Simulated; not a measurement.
# Fe₃Ge: magnetic order against temperature

Fe₃Ge in the cubic space group Pm3̄m; a = 3.661 Å. Classical Heisenberg spins (648 of them), simulated by Monte Carlo with exchange couplings computed with PBEsol.

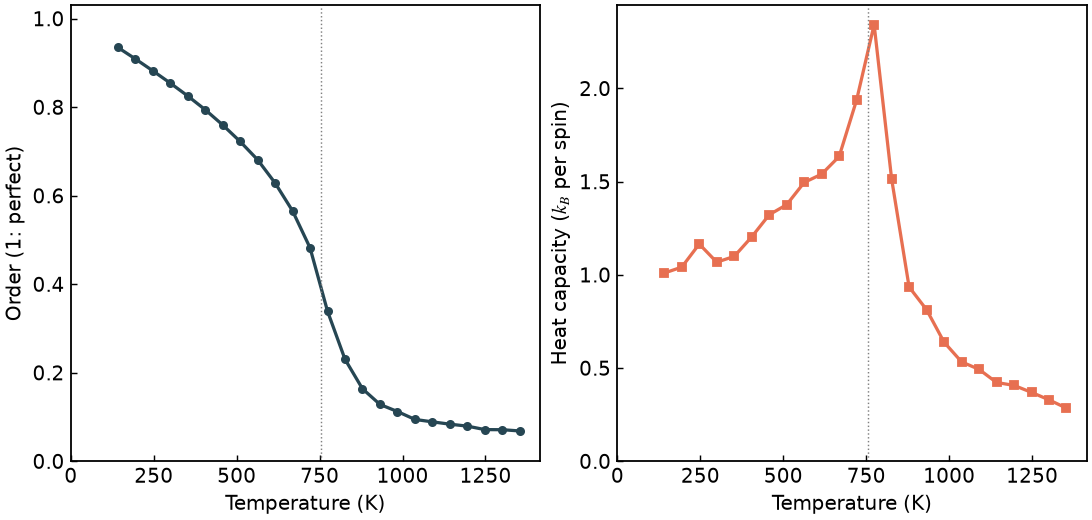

The heat capacity peaks near 754 K, where the ferromagnetic order breaks down; the grid of temperatures makes this uncertain by some 53 K. Mean-field theory with the same couplings puts the transition at 1170 K, about 60 % higher, because it leaves out the fluctuations of neighbouring spins. Couplings and temperature belong to the order that was computed; the real material may order differently. Above the peak a little order remains because the simulated piece of crystal is finite, and the scatter of the points is statistical. Towards low temperature the heat capacity tends to one k_B per spin, not to zero: the spins are classical vectors.

Whether Fe₃Ge takes this structure at room conditions isn't tested here.

Run time: 20 min on 4 threads of Arm Neoverse V1, shared host (SCF, exchange couplings and bands, from a saved state, PBEsol, spin-polarised, Fe3Ge, 4 atoms, k-mesh 10×10×10, cutoff 420 eV). The earlier runs whose files it reads are not counted.
